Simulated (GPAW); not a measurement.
GaN (P6_3mc), treated twice.

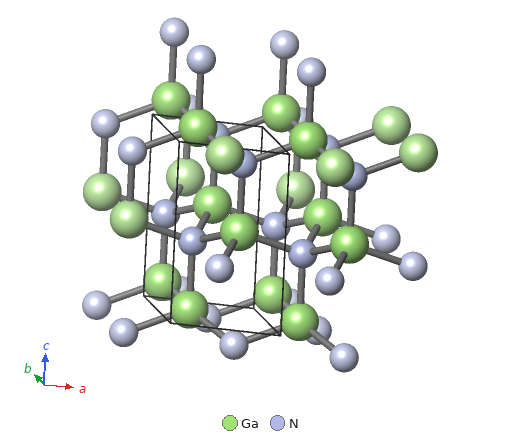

The structure (gallium green, nitrogen light blue). 2×2×1 cells are drawn. Some periodic images of atoms are drawn too.

The database entry behind the starting cell differs from later determinations by our own check (about 0.3 % short, ideal inner coordinate), so it need not match the best structure at ambient conditions.

Symmetry: P6_3mc, No. 186, hexagonal system. The conventional cell has a = 3.180 Å, b = 3.180 Å, c = 5.166 Å, α = 90.00°, β = 90.00°, γ = 120.00°. Nearest to Ga lie 4 N at 1.94 to 1.95 Å. Nearest to N lie 4 Ga at 1.94 to 1.95 Å. Farther neighbours and most contacts between anions are not listed.

```
Ga N
1.0
     3.18000    0.00000    0.00000
    -1.59000    2.75396    0.00000
     0.00000    0.00000    5.16600
Ga N
2 2
Direct
  0.33333 0.66667 0.00000
  0.66667 0.33333 0.50000
  0.33333 0.66667 0.37500
  0.66667 0.33333 0.87500
```

The cell and positions come from the Crystallography Open Database and are kept as given unless a step says otherwise.

The first (GPAW, G0W0 on PBE, PAW, 6×6×4 mesh, 143 bands, screening to 125 eV, Godby-Needs plasmon pole) moved the gap on the mesh from 2.05 eV to 3.48 eV.

Question: What gap does the second give (GPAW, G0W0 with rALDA vertex on PBE, PAW, 6×6×4 mesh, 66 bands, screening to 75 eV, Godby-Needs plasmon pole)?

3.37 eV, that is −0.11 eV from the first. 

These stock PAW sets were not made for GW; the filled d or f shell of Ga lies in the frozen core, which bears on start and correction.

In the G0W0 with rALDA vertex run levels were corrected at 1 k point alone, so a gap called «on the mesh» is the least over those, and an edge elsewhere would be missed.

Measured cost of this study's runs, whether or not they are used above (GPAW, PBE, GaN, 4 atoms, k-mesh 6×6×4, cutoff 600 eV), all on 4 MPI ranks of Arm Neoverse V1, shared host:

| run | bands | screening cutoff | frequencies | wall time |
| --- | --- | --- | --- | --- |
| states at fixed density | 153 | – | – | 33 s |
| GW | 143 | 125 eV | plasmon pole | 6.7 min |
| GW | 66 | 75 eV | plasmon pole | 1.9 min |

Each time is that of one step. Some steps read the files of earlier runs, which need not all be listed here.

[Paths, hosts, dates, memory and timing lines, banners, echoed tables and standing remarks are left out of the program output.]

[Logs are printed without paths, hosts, clocks, repeated set-up lines and the standing remarks that a program may print on its own settings, such as how far it seeks lower states.]

[Runs of the session that timed out or met a known fault of the program may be left out.]

[Hosts, paths, dates, database ids (printed as entryN), source tags and the programs' standing remarks are cut or masked in the printed files.]
